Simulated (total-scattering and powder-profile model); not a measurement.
# Peak widths in the powder pattern of In₂S₃: size and strain

In₂S₃ in the monoclinic space group Cc, a = 6.911 Å, b = 11.957 Å, c = 6.862 Å and β = 109.3° (computed by DFT). The lines were simulated for Cu Kα₁ radiation with everything equal but the crystallites: large ones, ones of 100 nm and 8 nm, and ones with a microstrain of 0.4 %. The left panel shows the shape that the simulation gives one line, without its neighbours; the right one shows the widths of all lines.

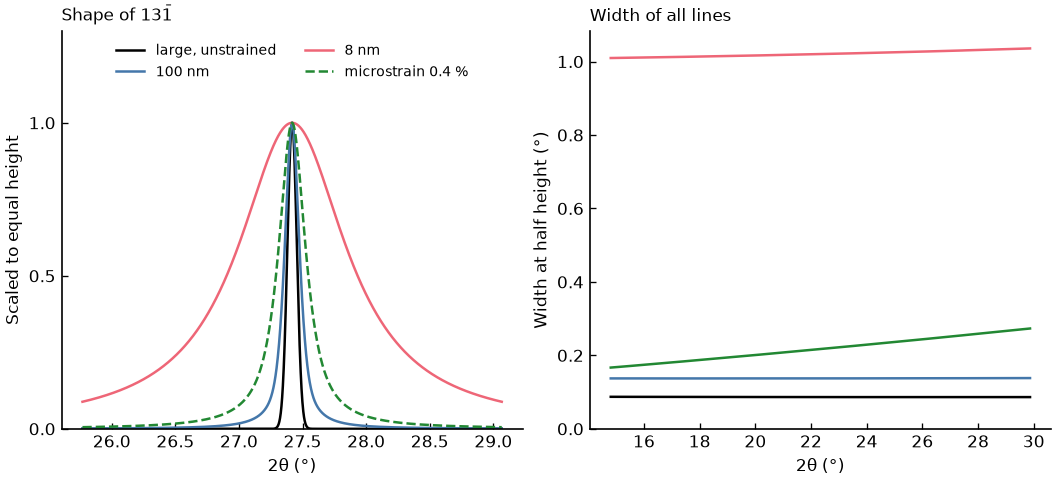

(131̄) at 27.4° is 0.086° wide for large, unstrained crystallites, which is the instrument's share, and 1.030° for crystallites of 8 nm. Scherrer's formula D = 0.9λ/(β cos θ), with the difference of 0.944° as β, gives 8.7 nm against the 8 nm put in; the two widths don't simply add, since the instrument's part is Gaussian and that of the size Lorentzian. Microstrain, a spread of the lattice constants, broadens lines by 4ε tan θ and so acts most at high angles (0.167° to 0.273° wide over this range at 0.4 %), while the size broadens them by 1/cos θ, nearly evenly at low angles. That difference tells the two apart. Whether In₂S₃ takes this structure at room conditions isn't tested here.
